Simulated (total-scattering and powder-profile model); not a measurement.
# Na₂Zn₂O₃: the same G(r) from short and from long data

Na₂Zn₂O₃, tetragonal, space group P4₃2₁2 (No. 96), a = 6.157 Å and c = 9.343 Å (computed by DFT). G(r) was computed from the structure for X-rays, with the data cut at Q = 12, 16 and 27 Å⁻¹.

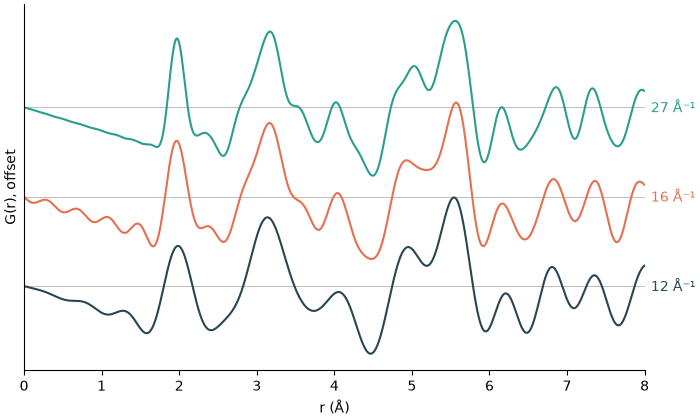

Two distances can be told apart only if they differ by about π/Q_max, which is 0.26 Å at 12 Å⁻¹ and 0.12 Å at 27 Å⁻¹. Thermal motion sets another limit: the pairs at the first distance alone give a peak about 0.17 Å wide, however far the data go. The cut also leaves ripples around every peak, with a period of about 2π/Q_max, 0.52 Å in the lowest curve. They are no distances, though they look like small peaks. Whether Na₂Zn₂O₃ takes this structure at room conditions isn't tested here.
